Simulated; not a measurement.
## Run report: BSiH$_{3}$F$_{2}$, geometry relaxation

System: BSiH$_{3}$F$_{2}$.
Method: RKS PBE0-D4/def2-TZVP.

Figures and captions count atoms from 1; the log counts them from 0 in places.

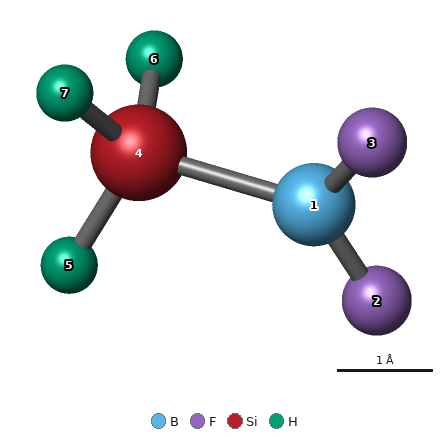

Fig. 1: The structure as given in the input (ball-and-stick view, seen at a tilt; atoms are numbered from 1 in the order of the input).

**The input**
```yaml
crystal:
  periodic: [false, false, false]
  atoms:
    - {symbol: B, position_ang: [-1.336776, -0.853586, -0.177109]}
    - {symbol: F, position_ang: [-0.945688, -1.863328, -0.931673]}
    - {symbol: F, position_ang: [-2.164590, 0.007126, -0.739122]}
    - {symbol: Si, position_ang: [-0.733093, -0.659572, 1.755238]}
    - {symbol: H, position_ang: [0.618908, -1.248113, 1.934689]}
    - {symbol: H, position_ang: [-1.693623, -1.385150, 2.630377]}
    - {symbol: H, position_ang: [-0.712481, 0.772717, 2.148340]}
basis:
  gaussian: {orbitals: def2-TZVP}
hamiltonian: {xc: pbe0, dispersion: d4}
relax: {f_tol: 0.005, max_steps: 200}
```

Run on 8 threads of AMD EPYC, 31 GiB of memory available, shared host.

Run as:
```bash
dft run in.yaml --threads 8 --pin off --events-out ev --progress --plain --max-ram 19148MiB
```

**The program's output**
```
Functional definition: PBE0
  name "PBE0"
  cite "Adamo & Barone, J. Chem. Phys. 110, 6158 (1999) doi:10.1063/1.478522"
  cite "Perdew, Burke & Ernzerhof, Phys. Rev. Lett. 77, 3865 (1996) doi:10.1103/PhysRevLett.77.3865"
  parent pbe
  parameter a = 0.25
  parameter kappa = 0.804
  parameter beta = 0.06672455060314922
  exchange = (1 - a)*pbe_x(kappa = kappa, mu = beta*pi^2/3) + a*exact_x
  correlation = pbe_c(beta = beta)
881 factors; their error is unknown
mean field evaluation 1: about -14030.8293 eV, gradient 3.6e1 eV
mean field evaluation 2: about -14029.3810 eV, gradient 5.1e1 eV
mean field evaluation 4: about -14032.6348 eV, gradient 8.0e-1 eV
mean field evaluation 8: about -14032.6932 eV, gradient 1.6e-1 eV
mean field -14032.69319963 eV, -515.6919633852 hartree, gradient 4.7e-5 eV, S^2 0.000000; 0 other end points of the search recorded, 0 dependent functions left out
the calculation of the forces begins
reference -14032.69323189 eV, -515.6919645709 hartree; 20, 20 occupied and 128, 128 virtual orbitals, 881 factors
relax step   1: F+E_penalty+E_count = -14032.78146047 eV  Δ(F+E_penalty+E_count) = +0.000e0 eV  max|allowed force component| = 4.323e-2 eV/Å  Δτ_max = 0.0000 Å  (23 SCF iters, accepted)
these checks for a lower state are left out or cut short: starts, cluster_reference, orbital_swaps, neighbouring_geometries, increment
881 factors; their error is unknown
mean field evaluation 16: about -14032.6266 eV, gradient 1.8e0 eV
mean field -14032.69132541 eV, -515.6918945091 hartree, gradient 1.3e-5 eV, S^2 0.000000; 0 other end points of the search recorded, 0 dependent functions left out
the calculation of the forces begins
reference -14032.69135769 eV, -515.6918956953 hartree; 20, 20 occupied and 128, 128 virtual orbitals, 881 factors
relax step   2: F+E_penalty+E_count = -14032.77959342 eV  Δ(F+E_penalty+E_count) = +1.867e-3 eV  max|allowed force component| = 1.487e-1 eV/Å  Δτ_max = 0.0181 Å  (27 SCF iters, rejected (line search))
these checks for a lower state are left out or cut short: starts, cluster_reference, orbital_swaps, neighbouring_geometries, increment
881 factors; their error is unknown
mean field -14032.69330325 eV, -515.6919671931 hartree, gradient 1.2e-5 eV, S^2 0.000000; 0 other end points of the search recorded, 0 dependent functions left out
the calculation of the forces begins
reference -14032.69333551 eV, -515.6919683789 hartree; 20, 20 occupied and 128, 128 virtual orbitals, 881 factors
relax step   3: F+E_penalty+E_count = -14032.78156836 eV  Δ(F+E_penalty+E_count) = -1.079e-4 eV  max|allowed force component| = 2.962e-2 eV/Å  Δτ_max = 0.0027 Å  (28 SCF iters, accepted)
these checks for a lower state are left out or cut short: starts, cluster_reference, orbital_swaps, neighbouring_geometries, increment
881 factors; their error is unknown
mean field evaluation 32: about -14032.6933 eV, gradient 2.0e-5 eV
mean field -14032.69332182 eV, -515.6919678756 hartree, gradient 1.8e-5 eV, S^2 0.000000; 0 other end points of the search recorded, 0 dependent functions left out
the calculation of the forces begins
reference -14032.69335408 eV, -515.6919690614 hartree; 20, 20 occupied and 128, 128 virtual orbitals, 881 factors
relax step   4: F+E_penalty+E_count = -14032.78159032 eV  Δ(F+E_penalty+E_count) = -2.196e-5 eV  max|allowed force component| = 2.583e-2 eV/Å  Δτ_max = 0.0019 Å  (21 SCF iters, accepted)
these checks for a lower state are left out or cut short: starts, cluster_reference, orbital_swaps, neighbouring_geometries, increment
881 factors; their error is unknown
mean field -14032.69333460 eV, -515.6919683455 hartree, gradient 9.8e-6 eV, S^2 0.000000; 0 other end points of the search recorded, 0 dependent functions left out
the calculation of the forces begins
reference -14032.69336687 eV, -515.6919695313 hartree; 20, 20 occupied and 128, 128 virtual orbitals, 881 factors
relax step   5: F+E_penalty+E_count = -14032.78160648 eV  Δ(F+E_penalty+E_count) = -1.615e-5 eV  max|allowed force component| = 1.646e-2 eV/Å  Δτ_max = 0.0028 Å  (22 SCF iters, accepted)
these checks for a lower state are left out or cut short: starts, cluster_reference, orbital_swaps, neighbouring_geometries, increment
881 factors; their error is unknown
mean field -14032.69333117 eV, -515.6919682195 hartree, gradient 3.9e-5 eV, S^2 0.000000; 0 other end points of the search recorded, 0 dependent functions left out
the calculation of the forces begins
reference -14032.69336344 eV, -515.6919694052 hartree; 20, 20 occupied and 128, 128 virtual orbitals, 881 factors
relax step   6: F+E_penalty+E_count = -14032.78160693 eV  Δ(F+E_penalty+E_count) = -4.539e-7 eV  max|allowed force component| = 1.055e-2 eV/Å  Δτ_max = 0.0005 Å  (17 SCF iters, accepted)
these checks for a lower state are left out or cut short: starts, cluster_reference, orbital_swaps, neighbouring_geometries, increment
881 factors; their error is unknown
mean field -14032.69333605 eV, -515.6919683985 hartree, gradient 4.1e-5 eV, S^2 0.000000; 0 other end points of the search recorded, 0 dependent functions left out
the calculation of the forces begins
reference -14032.69336831 eV, -515.6919695843 hartree; 20, 20 occupied and 128, 128 virtual orbitals, 881 factors
relax step   7: F+E_penalty+E_count = -14032.78160966 eV  Δ(F+E_penalty+E_count) = -2.731e-6 eV  max|allowed force component| = 7.664e-3 eV/Å  Δτ_max = 0.0004 Å  (19 SCF iters, accepted)
these checks for a lower state are left out or cut short: starts, cluster_reference, orbital_swaps, neighbouring_geometries, increment
881 factors; their error is unknown
mean field -14032.69333698 eV, -515.6919684330 hartree, gradient 3.8e-5 eV, S^2 0.000000; 0 other end points of the search recorded, 0 dependent functions left out
the calculation of the forces begins
reference -14032.69336925 eV, -515.6919696188 hartree; 20, 20 occupied and 128, 128 virtual orbitals, 881 factors
relax step   8: F+E_penalty+E_count = -14032.78161084 eV  Δ(F+E_penalty+E_count) = -1.178e-6 eV  max|allowed force component| = 1.128e-4 eV/Å  Δτ_max = 0.0003 Å  (17 SCF iters, accepted)
881 factors; their error is unknown
mean field evaluation 64: about -14032.6933 eV, gradient 1.7e-3 eV
```

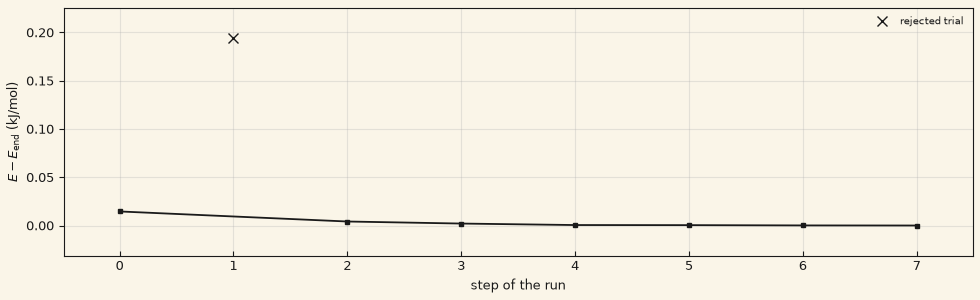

Fig. 2: Progress of the relaxation, step by step (the first geometry is step 0 here and step 1 in the log). The atom that moves furthest after the best rigid fit is H6 (0.007 Å). By element the largest moves are H 0.007 Å, Si 0.004 Å, B 0.002 Å, F 0.002 Å. The energy falls by 0.01 kJ/mol in 7 geometry steps. The largest force component goes from 0.043 to 0.00011 eV/Å. The line search rejected the trial step at point 1 (counted from 0) and went back. (Atoms are counted from 1 in the order of the input.)

```
mean field -14032.69333698 eV, -515.6919684330 hartree, gradient 3.8e-5 eV, S^2 0.000000; 1 other end points of the search recorded, 0 dependent functions left out
the calculation of the forces begins
reference -14032.69336925 eV, -515.6919696188 hartree; 20, 20 occupied and 128, 128 virtual orbitals, 881 factors
Total energy: -14032.78164311 eV, -515.6952136232 hartree
Atom 0 at    -1.338407    -0.854662    -0.176569 Å, force     0.000002     0.000053     0.000065 eV/Å
Atom 1 at    -0.946480    -1.863979    -0.930588 Å, force     0.000030    -0.000072    -0.000068 eV/Å
Atom 2 at    -2.165396     0.006471    -0.738147 Å, force    -0.000032     0.000036    -0.000051 eV/Å
Atom 3 at    -0.730095    -0.657562     1.754982 Å, force     0.000068    -0.000000     0.000104 eV/Å
Atom 4 at     0.620081    -1.248759     1.936671 Å, force    -0.000113     0.000013    -0.000020 eV/Å
Atom 5 at    -1.694651    -1.385144     2.623813 Å, force     0.000083     0.000058    -0.000006 eV/Å
Atom 6 at    -0.712394     0.773729     2.150578 Å, force    -0.000040    -0.000089    -0.000024 eV/Å
Dipole moment:     0.064258     0.023295     0.181447 e Å
```

**Trajectory as extended XYZ (Å, eV, eV/Å), 8 frames, from step=1 to step=8**
```
7
Properties=species:S:1:pos:R:3:forces:R:3 step=1 energy=-14032.78146
B    -1.3368   -0.8536   -0.1771   -0.0432  -0.0241  -0.0244
F    -0.9457   -1.8633   -0.9317    0.0052   0.0170   0.0104
F    -2.1646    0.0071   -0.7391    0.0194  -0.0045   0.0088
Si   -0.7331   -0.6596    1.7552    0.0324   0.0194   0.0172
H     0.6189   -1.2481    1.9347   -0.0057  -0.0030   0.0013
H    -1.6936   -1.3852    2.6304   -0.0032  -0.0005  -0.0145
H    -0.7125    0.7727    2.1483   -0.0049  -0.0043   0.0011
7
Properties=species:S:1:pos:R:3:forces:R:3 step=2 energy=-14032.77959 accepted=F
B    -1.3508   -0.8633   -0.1713    0.1487   0.1067  -0.0864
F    -0.9401   -1.8595   -0.9334   -0.0555  -0.0256   0.0322
F    -2.1590    0.0109   -0.7409   -0.0424  -0.0455   0.0305
Si   -0.7317   -0.6587    1.7559   -0.0489  -0.0340   0.0200
H     0.6198   -1.2485    1.9337   -0.0053  -0.0005  -0.0084
H    -1.6931   -1.3847    2.6292    0.0066   0.0022   0.0206
H    -0.7126    0.7739    2.1476   -0.0033  -0.0034  -0.0085
7
Properties=species:S:1:pos:R:3:forces:R:3 step=3 energy=-14032.78157
B    -1.3389   -0.8550   -0.1761   -0.0100  -0.0021  -0.0296
F    -0.9452   -1.8630   -0.9316   -0.0039   0.0086   0.0119
F    -2.1641    0.0074   -0.7390    0.0081  -0.0094   0.0106
Si   -0.7321   -0.6589    1.7553    0.0148   0.0084   0.0128
H     0.6194   -1.2485    1.9349   -0.0051  -0.0011   0.0003
H    -1.6939   -1.3851    2.6285   -0.0010   0.0000  -0.0059
H    -0.7126    0.7732    2.1487   -0.0030  -0.0043   0.0000
7
Properties=species:S:1:pos:R:3:forces:R:3 step=4 energy=-14032.78159
B    -1.3389   -0.8550   -0.1760   -0.0053   0.0004  -0.0258
F    -0.9456   -1.8633   -0.9312   -0.0041   0.0072   0.0104
F    -2.1645    0.0072   -0.7387    0.0066  -0.0088   0.0093
Si   -0.7313   -0.6584    1.7553    0.0089   0.0050   0.0080
H     0.6197   -1.2487    1.9354   -0.0044   0.0003   0.0006
H    -1.6943   -1.3852    2.6266   -0.0002   0.0001  -0.0025
H    -0.7126    0.7736    2.1492   -0.0014  -0.0042   0.0001
7
Properties=species:S:1:pos:R:3:forces:R:3 step=5 energy=-14032.78161
B    -1.3384   -0.8547   -0.1762   -0.0038   0.0002  -0.0165
F    -0.9464   -1.8640   -0.9307   -0.0024   0.0063   0.0071
F    -2.1654    0.0066   -0.7382    0.0059  -0.0063   0.0062
Si   -0.7301   -0.6576    1.7551    0.0028   0.0015   0.0025
H     0.6202   -1.2490    1.9365   -0.0028   0.0017   0.0001
H    -1.6947   -1.3852    2.6238    0.0000  -0.0001   0.0009
H    -0.7126    0.7740    2.1504    0.0004  -0.0033  -0.0004
7
Properties=species:S:1:pos:R:3:forces:R:3 step=6 energy=-14032.78161
B    -1.3384   -0.8547   -0.1762   -0.0021   0.0006  -0.0106
F    -0.9462   -1.8640   -0.9303   -0.0037   0.0053   0.0021
F    -2.1653    0.0067   -0.7378    0.0041  -0.0063   0.0014
Si   -0.7302   -0.6576    1.7548    0.0034   0.0018   0.0051
H     0.6201   -1.2489    1.9363   -0.0015   0.0010   0.0004
H    -1.6947   -1.3852    2.6236   -0.0006  -0.0005   0.0013
H    -0.7126    0.7738    2.1502    0.0004  -0.0019   0.0001
7
Properties=species:S:1:pos:R:3:forces:R:3 step=7 energy=-14032.78161
B    -1.3384   -0.8547   -0.1764   -0.0023   0.0000  -0.0077
F    -0.9465   -1.8641   -0.9305   -0.0018   0.0039   0.0026
F    -2.1655    0.0065   -0.7380    0.0035  -0.0040   0.0021
Si   -0.7300   -0.6575    1.7549    0.0019   0.0010   0.0029
H     0.6201   -1.2488    1.9367   -0.0011   0.0006  -0.0002
H    -1.6947   -1.3851    2.6235   -0.0004  -0.0003   0.0008
H    -0.7124    0.7738    2.1506    0.0001  -0.0012  -0.0004
7
Properties=species:S:1:pos:R:3:forces:R:3 step=8 energy=-14032.78161
B    -1.3384   -0.8547   -0.1766    0.0000   0.0001   0.0001
F    -0.9465   -1.8640   -0.9306    0.0000  -0.0001  -0.0001
F    -2.1654    0.0065   -0.7381    0.0000   0.0000  -0.0001
Si   -0.7301   -0.6576    1.7550    0.0001   0.0000   0.0001
H     0.6201   -1.2488    1.9367   -0.0001   0.0000   0.0000
H    -1.6947   -1.3851    2.6238    0.0001   0.0001   0.0000
H    -0.7124    0.7737    2.1506    0.0000  -0.0001   0.0000
```

**Summary**

```csv
quantity,value
outcome,converged
total energy,−14032.7816 eV
mean-field energy,−14032.6934 eV
dispersion energy,−0.0883 eV
SCF solution under orbital rotations,stable
largest force (length of the vector) at the end,under 0.001 eV/Å
dipole moment,0.93 D
wall time,6.5 s (CPU time 40 s)
peak memory,0.59 GiB
```
